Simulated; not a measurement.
**Run report: Ta₄O, single-point calculation (part 1 of 2)**

- system: Ta₄O (slab, 5 atoms in the cell)
- method: DFT PBE, scalar-relativistic, plane waves, PAW, PAW set soft_1, spin-polarised

The structure derives from an entry of the Crystallography Open Database. Figures and captions count atoms from 1; the log counts them from 0 in places.

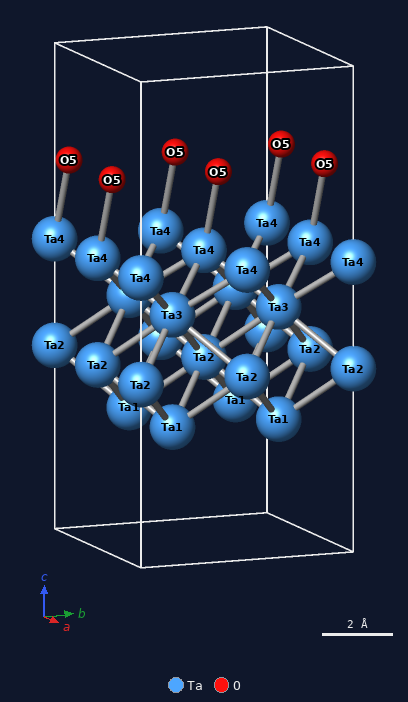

Figure 1. The structure (ball-and-stick view of the 2 × 2 repeat of the cell, with the vacuum cut short, seen slightly off an axis; atoms are numbered from 1 in the order of the input). Near neighbours in the crystal (not all of them lie inside the picture): Ta has 4 Ta at 2.87 Å; Ta has 8 Ta at 2.78 to 2.87 Å; Ta has 1 O at 2.74 Å and 4 Ta at 2.78 Å; O has 1 Ta at 2.74 Å.

## The input
```yaml
crystal:
  lattice:
    - [3.3189671338, 0.0, 0.0]
    - [0.0, 3.3189671338, 0.0]
    - [0.0, 0.0, 21.7996559829]
  atoms:
    - { symbol: Ta, position: [0.5, 0.5, 0.1834891341] }
    - { symbol: Ta, position: [0.0, 0.0, 0.2596134348] }
    - { symbol: Ta, position: [0.5, 0.5, 0.3351487972] }
    - { symbol: Ta, position: [0.0, 0.0, 0.4036603142] }
    - { symbol: O, position: [0.3333333333, 0.0, 0.5187997458], spin: 2.0 }
basis:
  ecutwfc: 420
kpoints:
  mp_grid: { grid: [8, 8, 1] }
hamiltonian:
  xc: pbe
  pseudopotentials: { kind: paw, paw: { folder: soft_1 } }
scf:
  occupations: { method: gaussian, width: 0.1 }
output:
  forces: true
  eigenvalues: true
  populations: true
  write_density: true
  write_potential: true
  elf: true
  volumetric_format: npy
magnetization:
  spin_polarized: true
efield:
  axis: 3
  dipole_correction: true
  ramp_width: 0.04
```

Machine: 1 thread of Intel Xeon (Granite Rapids), 32 GiB of memory available, shared host.

Command:
```bash
dft run input.yaml --threads 1 --pin off --max-ram 3072MiB --backend cpu --events-out ev --progress --plain --runs-dir out
```

## Output
```
Engine: dft, x86_64-unknown-linux-gnu
Pseudopotentials: kind: paw
Pseudopotential: Ta, paw, valence charge 13, recommended cutoff 420 eV (normal), [file]
Pseudopotential: O, paw, valence charge 6, recommended cutoff 420 eV (normal), [file]
Functional definition: PBE
  parameter kappa = 0.804
  parameter beta = 0.06672455060314922
  exchange = pbe_x(kappa = kappa, mu = beta*pi^2/3)
  correlation = pbe_c(beta = beta)
Crystal: 5 atoms, lattice volume = 240.135 Å³
Basis set: ecut = 420 eV, 4721 PW (Γ), exchange–correlation on 48×48×300 points (8 copies of the dense FFT grid, shifted against one another)
Bands: 36, of which v1, the nominal top of the filled ones, is band 29 counted from 1 (28 counted from 0)
Symmetry: 2 space group operations
k-points: 25 of 64 (time reversal used)
Non-local potential: Ta, projectors of the file, l = 0: 3, l = 1: 2, l = 2: 2, l = 3: 1
Non-local potential: O, projectors of the file, l = 0: 2, l = 1: 2, l = 2: 1
PAW form: soft (Blöchl's): semilocal exchange-correlation on the pseudo side does not see the compensation charge
PAW one-centre angular grid: Ta, 590 points (default); XC on 64 Gauss nodes
PAW one-centre angular grid: O, 110 points (default); XC on 64 Gauss nodes
Initial density: superposition of atomic densities (neutral atoms: chi_scale 0, normalization atom)
Starting moments: Σ|m| = 2 μB on 1 of 5 sites
Initial wavefunctions: pseudopotential atomic-orbital guess
Functional: x = pbe(κ = 0.804, μ = 0.2195149727645171), c = pbe(β = 0.06672455060314922)
SCF iter   1: F=—  HF=-40296.685018 eV  |F-HF|=—  |Δ(HF+E_count)|=         —  Δρ=3.12e-2 (↑2.31e-2 ↓3.12e-2)  dr2=4.03e1  dr2_m=3.79e-1  M=1.105 μB ∫|m|=1.417 μB  β_m=0.67  ethr=3.10e-3  p=-0.000 e·Å  D=-4.06e-7 V/Å  ΔV_dip=0.00 eV  dr2_dipole=7.53e0  V_vac-E_F(+/−)=6.95/6.95 eV  ⟨swp⟩=9.0  Hψ=8832  notcnv=0
Mixer restart at iter 1: flushing history
efield: sawtooth ramp at fractional position 0.8311 (placed from the atoms, in the widest stretch of the axis that holds none; the zero of the levels goes with the place), width 0.0400; the density the first Hamiltonian is built on has a dipole p = -0.000 e·Å; the dipole correction subtracts the counter field D = -4.06e-7 V/Å, which shifts the + side's vacuum level by +0.00 eV against the − side's; the planar-averaged density in the ramp window peaks in size at 2.4e-6 e/Å³
preconditioner: auto → LDOS  [metal: Δε(μ)=0.010 eV  Ē_g=4.674 eV  σ=0.100 eV  W_gap=0.05  n_scr=42 (ndim 8)  ℏωp=12.0 eV  f_vac=0.530  D(μ)=4.36/eV (n_scr^D=12)]
spin=Collinear: LDOS preconditioning applied to the charge; magnetization (m = ρ↑ − ρ↓) channel mixes plain (no charge-response kernel on spin).
SCF iter   2: F=—  HF=-40293.788427 eV  |F-HF|=—  |Δ(HF+E_count)|=    2.90e0  Δρ=1.64e-2 (↑1.29e-2 ↓1.64e-2)  dr2=9.75e0  dr2_m=7.95e-2  M=1.083 μB ∫|m|=1.395 μB  β_m=0.44  ethr=3.10e-3  p=-0.148 e·Å  D=-1.11e-1 V/Å  ΔV_dip=2.43 eV  dr2_dipole=3.03e0  V_vac-E_F(+/−)=7.28/4.86 eV  ⟨swp⟩=3.5  Hψ=3391  notcnv=0  defer=70
density mixer auto → msr1: a metal under ldos (density of states about μ 1.87 of a free-electron gas's, 42 screened modes)
SCF iter   3: F=—  HF=-40293.167225 eV  |F-HF|=—  |Δ(HF+E_count)|=   6.21e-1  Δρ=8.18e-3 (↑6.64e-3 ↓8.18e-3)  dr2=2.22e0  dr2_m=1.89e-2  M=1.215 μB ∫|m|=1.538 μB  β_m=0.61  ethr=3.10e-3  p=-0.311 e·Å  D=-2.34e-1 V/Å  ΔV_dip=5.11 eV  dr2_dipole=5.19e-1  V_vac-E_F(+/−)=8.01/2.90 eV  ⟨swp⟩=4.1  Hψ=3758  notcnv=0  defer=68
SCF iter   4: F=—  HF=-40293.069968 eV  |F-HF|=—  |Δ(HF+E_count)|=   9.73e-2  Δρ=4.21e-3 (↑2.77e-3 ↓4.21e-3)  dr2=8.50e-2  dr2_m=8.29e-3  M=1.246 μB ∫|m|=1.592 μB  β_m=0.76  ethr=3.10e-3  p=-0.265 e·Å  D=-2.00e-1 V/Å  ΔV_dip=4.36 eV  dr2_dipole=1.12e-3  V_vac-E_F(+/−)=8.16/3.80 eV  ⟨swp⟩=2.9  Hψ=2471  notcnv=0  defer=50
SCF iter   5: F=—  HF=-40293.087435 eV  |F-HF|=—  |Δ(HF+E_count)|=   1.75e-2  Δρ=2.24e-3 (↑1.83e-3 ↓2.24e-3)  dr2=4.42e-2  dr2_m=4.41e-3  M=1.300 μB ∫|m|=1.657 μB  β_m=0.80  ethr=1.47e-4  p=-0.272 e·Å  D=-2.05e-1 V/Å  ΔV_dip=4.47 eV  dr2_dipole=1.72e-2  V_vac-E_F(+/−)=8.33/3.86 eV  ⟨swp⟩=2.5  Hψ=2817  notcnv=0  defer=55
SCF iter   6: F=—  HF=-40293.088250 eV  |F-HF|=—  |Δ(HF+E_count)|=   8.15e-4  Δρ=9.34e-4 (↑6.02e-4 ↓9.34e-4)  dr2=4.46e-2  dr2_m=3.41e-4  M=1.304 μB ∫|m|=1.679 μB  β_m=0.81  ethr=7.63e-5  p=-0.269 e·Å  D=-2.02e-1 V/Å  ΔV_dip=4.41 eV  dr2_dipole=2.76e-2  V_vac-E_F(+/−)=8.30/3.89 eV  ⟨swp⟩=2.2  Hψ=2759  notcnv=0  defer=51
SCF iter   7: F=—  HF=-40293.087917 eV  |F-HF|=—  |Δ(HF+E_count)|=   3.32e-4  Δρ=4.67e-4 (↑4.67e-4 ↓4.29e-4)  dr2=1.77e-2  dr2_m=1.44e-4  M=1.292 μB ∫|m|=1.672 μB  β_m=0.83  ethr=7.63e-5  p=-0.263 e·Å  D=-1.98e-1 V/Å  ΔV_dip=4.32 eV  dr2_dipole=9.36e-3  V_vac-E_F(+/−)=8.26/3.94 eV  ⟨swp⟩=1.1  Hψ=1832  notcnv=0  defer=51
SCF iter   8: F=—  HF=-40293.087107 eV  |F-HF|=—  |Δ(HF+E_count)|=   8.11e-4  Δρ=1.75e-4 (↑1.75e-4 ↓1.67e-4)  dr2=3.39e-3  dr2_m=2.02e-5  M=1.285 μB ∫|m|=1.667 μB  β_m=0.89  ethr=3.05e-5  p=-0.259 e·Å  D=-1.95e-1 V/Å  ΔV_dip=4.25 eV  dr2_dipole=1.71e-3  V_vac-E_F(+/−)=8.25/4.00 eV  ⟨swp⟩=1.6  Hψ=2039  notcnv=0  defer=51
SCF iter   9: F=—  HF=-40293.086975 eV  |F-HF|=—  |Δ(HF+E_count)|=   1.32e-4  Δρ=1.20e-4 (↑4.03e-5 ↓1.20e-4)  dr2=1.57e-4  dr2_m=7.75e-6  M=1.279 μB ∫|m|=1.662 μB  β_m=0.82  ethr=5.84e-6  p=-0.256 e·Å  D=-1.93e-1 V/Å  ΔV_dip=4.21 eV  dr2_dipole=2.49e-6  V_vac-E_F(+/−)=8.24/4.03 eV  ⟨swp⟩=1.8  Hψ=2152  notcnv=0  defer=51
SCF iter  10: F=—  HF=-40293.086972 eV  |F-HF|=—  |Δ(HF+E_count)|=   2.55e-6  Δρ=4.85e-5 (↑2.41e-5 ↓4.85e-5)  dr2=5.74e-6  dr2_m=2.13e-6  M=1.280 μB ∫|m|=1.663 μB  β_m=0.90  ethr=2.70e-7  p=-0.256 e·Å  D=-1.93e-1 V/Å  ΔV_dip=4.21 eV  dr2_dipole=8.87e-7  V_vac-E_F(+/−)=8.25/4.04 eV  ⟨swp⟩=2.2  Hψ=2465  notcnv=0  defer=51
SCF iter  11: F=—  HF=-40293.086977 eV  |F-HF|=—  |Δ(HF+E_count)|=   4.62e-6  Δρ=2.35e-5 (↑1.37e-5 ↓2.35e-5)  dr2=3.35e-6  dr2_m=3.16e-7  M=1.280 μB ∫|m|=1.664 μB  β_m=0.91  ethr=9.90e-9  p=-0.256 e·Å  D=-1.93e-1 V/Å  ΔV_dip=4.21 eV  dr2_dipole=3.23e-7  V_vac-E_F(+/−)=8.25/4.04 eV  ⟨swp⟩=3.1  Hψ=3420  notcnv=0  defer=51
SCF iter  12: F=—  HF=-40293.086978 eV  |F-HF|=—  |Δ(HF+E_count)|=   5.09e-7  Δρ=6.49e-6 (↑2.39e-6 ↓6.49e-6)  dr2=2.64e-7  dr2_m=2.58e-8  M=1.280 μB ∫|m|=1.664 μB  β_m=0.92  ethr=5.77e-9  p=-0.256 e·Å  D=-1.93e-1 V/Å  ΔV_dip=4.21 eV  dr2_dipole=9.28e-9  V_vac-E_F(+/−)=8.25/4.04 eV  ⟨swp⟩=2.0  Hψ=2415  notcnv=0  defer=51
SCF iter  13: F=—  HF=-40293.086978 eV  |F-HF|=—  |Δ(HF+E_count)|=   5.34e-8  Δρ=3.28e-6 (↑1.25e-6 ↓3.28e-6)  dr2=1.76e-7  dr2_m=4.29e-9  M=1.280 μB ∫|m|=1.664 μB  β_m=0.86  ethr=4.55e-10  p=-0.256 e·Å  D=-1.93e-1 V/Å  ΔV_dip=4.21 eV  dr2_dipole=3.37e-8  V_vac-E_F(+/−)=8.25/4.04 eV  ⟨swp⟩=2.3  Hψ=2553  notcnv=0  defer=51
SCF iter  14: F=-40293.086978 eV  HF=-40293.086978 eV  |F-HF|=1.54e-9  |Δ(HF+E_count)|=   1.17e-8  Δρ=5.32e-7 (↑5.08e-7 ↓5.32e-7)  dr2=3.12e-9  dr2_m=2.88e-10  M=1.280 μB ∫|m|=1.664 μB  ethr=1.72e-10  p=-0.256 e·Å  D=-1.93e-1 V/Å  ΔV_dip=4.21 eV  dr2_dipole=1.51e-11  V_vac-E_F(+/−)=8.25/4.04 eV  ⟨swp⟩=18.2  Hψ=15816  notcnv=0
SCF 1 converged in 14 iterations: F = -40293.086978 eV  dr2 = 3.12e-9
  greatest PAW one-centre occupation: 0.999 electrons in one spin orbital (limit 2), on the Ta atom at site 1 (counted from 0), in its partial waves of l = 0
```

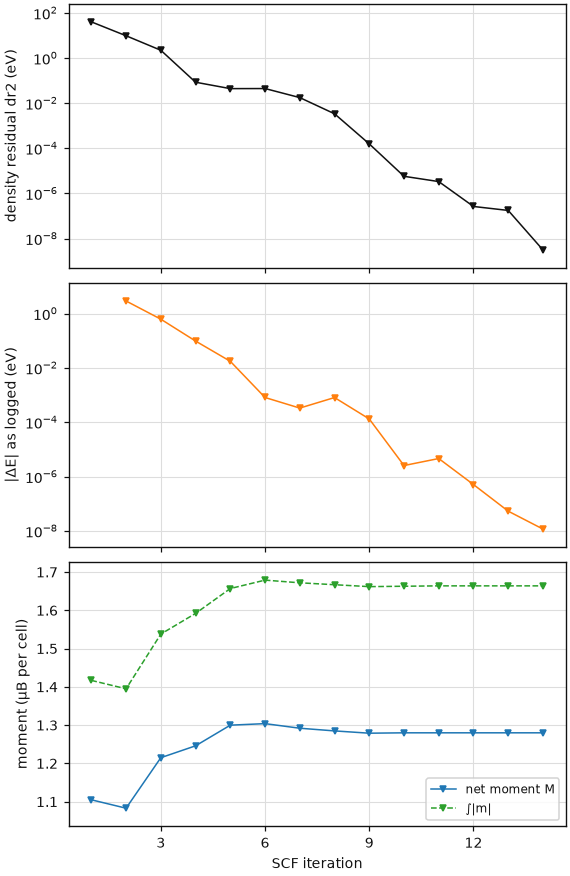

Figure 2. Convergence of the self-consistent field: density residual dr2, size of the energy change and magnetic moment against the SCF iteration. The residual falls almost steadily, with no more than small rises. The net moment goes from 1.1 to 1.3 μB per cell.

```
WARN: The output density's exchange-correlation potential varies sharply where the density is thin. Do not read a vacuum level from v_tot or v_xc, or from such a field of the output density. On a cell that repeats whose density bears no net charge and no dipole along the vacuum's axis use v_es (v_loc + v_h of the components); under efield.dipole_correction with no amplitude use v_es + v_field, which holds any external_charges[].barrier, or the levels of the report's work_function block, which leave it out; under a non-zero efield.amplitude the vacuum is tilted and has no level; on a cell that repeats and bears such a dipole with no correction it is tilted too, and efield.dipole_correction with no amplitude gives each side of its ramp a level where efield: is served; in a cell that repeats whose density bears a net charge (total_charge, or a fill off its count) it is curved and has none; of a slab under crystal.periodic whose density bears no net charge use v_es, which has a level on each side, short of where the two are joined; of another it falls or rises all the way out and has none; of a slab beside external_charges read slab_vacuum_level instead, which it has where they leave it neutral. The grid or the basis barely resolves most such structure, and the values can differ between equally converged runs; as a rule a tighter scf.convergence.dr2_threshold does not remove it. Where the density itself ripples (under the LDA too) a higher basis.ecutwfc lessens it. The files hold the spikes' plane waves up to the density's cutoff. Files: v_tot_of_output_density and the like, and their columns of v_z.tsv (output.write_potential); v_xc_of_output_density and the like, and their columns of v_comp_z.tsv (output.write_potential_components). Measured: with its Gaussian average of σ = 0.25 Å subtracted twice, the exchange-correlation potential is over 0.1 eV at 129 of the grid points where the equally averaged density (valence and model cores) is under 1e-3 e/Å³, and 0.433 eV at the most among them, at an averaged density of 9.7e-4 e/Å³. The input density's (outcome.potential() and, of a run that writes arrays, v_tot and v_xc) is over 0.1 eV, so measured, at 90 points of its own thin density, 0.563 eV at the most. See output.write_potential in the manual, Limitations
SCF converged after 14 iterations
Magnetization: 1.2796 μB (29.6398 up, 28.3602 down)
Absolute magnetization: 1.6647 μB (∫|ρ↑−ρ↓|, with the PAW one-centre terms)
Spin contamination: 0.1754 ħ² per cell (⟨S²⟩ above its minimum at these occupations)
Per-site moments (μB) at R_I (Å): [(0.0035811798161779727, 1.185652814102195), (0.018711946815672176, 1.182603104831775), (0.031780239143436584, 1.1474913563684161), (-0.07901584326595645, 1.1314875149167274), (1.3165269264272352, 1.1314875149167274)]
Free energy (F): -40293.086978 eV
Harris-Foulkes:  -40293.086978 eV  (|F-HF|=1.54e-9)
Internal energy: -40293.061481 eV  (E = F + TS)
E sigma→0 (E₀):  -40293.074229 eV
Entropy (-TS):   -0.025496 eV (-5.099 meV/atom)
Fermi energy:    1.873857 eV
Dipole field:    D = -0.192930 V/Å  (p = -0.256032 e·Å, saw-weighted, corrected)
Work function:   Φ+ = 8.2485 eV   Φ− = 4.0426 eV
Levels:          The Fermi level and band energies are counted from a zero that moves with the ramp; work functions are not
```

Time and hardware: the PBE single point behind this (5 atoms in its input) needed 40 s of wall time on one thread of Intel Xeon 6975P-C (Granite Rapids). The machine was shared, and the program was a development build.
